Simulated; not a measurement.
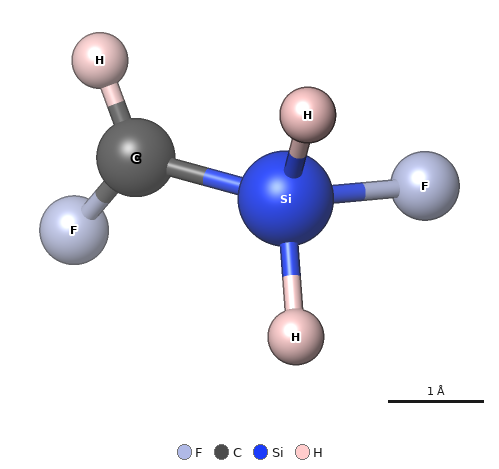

Fig. 1: The input geometry (ball-and-stick view, seen at a tilt). Bond lengths as drawn: C–F 1.42 Å, C–H 1.09 Å, C–Si 1.76 Å, F–Si 1.67 Å and H–Si 1.50 Å.

# Run report: CH$_{3}$F$_{2}$Si (charge −1), single-point calculation

The run: single-point calculation of CH$_{3}$F$_{2}$Si, charge −1. Method and program: RKS r2SCAN-D4/def2-TZVPPD.

The geometry comes from this level: PBE0-D4/def2-TZVPD.

**Input**
```yaml
crystal:
  periodic: [false, false, false]
  atoms:
    - {symbol: F, position_ang: [-2.030402, 0.764377, -0.255304]}
    - {symbol: C, position_ang: [-0.667145, 0.614027, -0.619665]}
    - {symbol: Si, position_ang: [0.477604, -0.274384, 0.371384]}
    - {symbol: F, position_ang: [0.542275, -1.929407, 0.579485]}
    - {symbol: H, position_ang: [-0.567655, 0.723306, -1.699368]}
    - {symbol: H, position_ang: [0.408435, 0.102247, 1.825430]}
    - {symbol: H, position_ang: [1.836886, -0.000163, -0.201961]}
basis:
  gaussian: {orbitals: "def2-TZVPPD.json"}
total_charge: -1
hamiltonian: {xc: r2scan, dispersion: d4}
```

Machine: 2 threads of Arm Neoverse V2, 23 GiB of memory available, shared host.

Command:
```bash
dft run in.yaml --threads 2 --pin off --events-out ev --progress --plain --max-ram 4352MiB
```

**What the program printed**
```
Functional definition: r2SCAN
  name "r2SCAN"
  cite "Furness, Kaplan, Ning, Perdew & Sun, J. Phys. Chem. Lett. 11, 8208 (2020) doi:10.1021/acs.jpclett.0c02405"
  cite "Furness, Kaplan, Ning, Perdew & Sun, J. Phys. Chem. Lett. 11, 9248 (2020) doi:10.1021/acs.jpclett.0c03077"
  parent r2scan
  parameter k0 = 0.174
  parameter k1 = 0.065
  parameter a1 = 4.9479
  exchange = r2scan_x(k0 = k0, k1 = k1, a1 = a1)
  correlation = r2scan_c
1050 factors; their error is unknown
mean field evaluation 1: about -14393.5096 eV, gradient 4.5e1 eV
mean field evaluation 2: about -14377.8738 eV, gradient 8.5e1 eV
mean field evaluation 4: about -14397.6207 eV, gradient 1.1e1 eV
mean field evaluation 8: about -14397.8493 eV, gradient 2.6e-1 eV
mean field evaluation 16: about -14397.8292 eV, gradient 3.5e-4 eV
mean field -14397.82924038 eV, -529.1104653848 hartree, gradient 7.6e-5 eV, S^2 0.000000; 0 other end points of the search recorded, 0 dependent functions left out
reference -14397.82925917 eV, -529.1104660754 hartree; 21, 21 occupied and 195, 195 virtual orbitals, 1050 factors
Total energy: -14397.86009684 eV, -529.1115993387 hartree
```

**Results in brief**

- outcome: converged
- total energy: −14397.8601 eV
- mean-field energy: −14397.8293 eV
- dispersion energy: −0.0308 eV
- SCF solution under orbital rotations: stable
- wall time: 4.1 s (CPU time 7.8 s)
- peak memory: 0.46 GiB
